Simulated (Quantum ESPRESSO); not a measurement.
# CrBr2: energy over the lowest, antiferro q=(0,1/2,0) +- against volume, fitted and tested on a withheld row

System: CrBr2, 1 Cr and 2 Br in the cell, space group C2/m. From the study “How volume moves the moments of CrBr2”.

Method: PBE with U = 3.5 eV on Cr d; plane waves with GBRV 1.5 PBE potentials (Quantum ESPRESSO 7.5). Settings shared by all rows: cutoff 544.23 eV, fermi-dirac occupations, smearing width 0.05 eV.

The table, with one value held back:

```tsv
volume (factor)	energy over the lowest, antiferro q=(0,1/2,0) +- (meV an atom)
0.92	52.03
0.96	20.92
1	?
1.04	0.00
1.08	5.12
```

**Question.** What energy over the lowest, antiferro q=(0,1/2,0) +- should the row at volume = 1 factor hold? Fit a suitable law to the other rows.

**Law.** Energy against volume follows the Birch–Murnaghan form, which is a polynomial in the Eulerian strain: second order (which fixes B′ at 4), a parabola in t = (V/1)^(−2/3) − 1. In symbols, E = c0 + c1 t + c2 t², with energy over the lowest, antiferro q=(0,1/2,0) +- in meV an atom.

**Fit.** Least squares on 4 rows gives c0 = 4.4938, c1 = 380.651 and c2 = 7878.88.

```tsv
volume (factor)	t	computed	fit	computed − fit
0.92	0.057162	52.03	51.996	0.034
0.96	0.027588	20.92	20.992	-0.072
1.04	-0.025808	0.00	-0.082	0.082
1.08	-0.050013	5.12	5.164	-0.044
```

The slope vanishes at t = -0.02416, so the minimum lies at V = 1 × (1 + t)^(−3/2) = 1.037. That is the minimum of this magnetic state alone.

Shape and fractional positions are held, so this modulus can lie above that of a cell free to relax.

**Prediction.** At volume = 1 factor, t = 0, so the law predicts 4.494 meV an atom. The computed value is 4.52 meV an atom, 0.026 above the prediction. The row lies between fitted rows, so this is an interpolation.

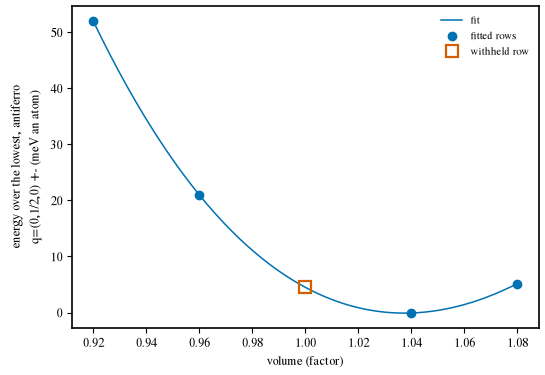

The rows, the fitted law and the withheld row.

Wall times in the study that this comes from, which may hold more runs than are used here (Quantum ESPRESSO's pw.x, SCF, CrBr2, cutoff 544.2 eV), all on 4 MPI ranks of Intel Xeon at 2.70GHz, shared host:

| level | atoms | k-mesh | runs | wall time |
| --- | --- | --- | --- | --- |
| PBE+U, spin-polarised | 3 | 6×6×6 | 5 | 48 to 64 s each |
| PBE+U, spin-polarised | 6 | 6×3×6 | 5 | 3.1 to 3.9 min each |
| PBE+U | 3 | 6×6×6 | 5 | 42 to 70 s each |

[Logs and program files are shortened in this print: banners, set-up blocks, solver, clock and traceback lines can be left out without a mark of their own.]

[Logs are printed without paths, hosts, clocks, repeated set-up lines and the standing remarks that a program may print on its own settings, such as how far it seeks lower states.]

[Hosts, paths, dates, database ids (printed as entryN), source tags and the programs' standing remarks are cut or masked in the printed files.]

[Where a cell is said to come from a database of computed structures, the database is the Materials Project.]
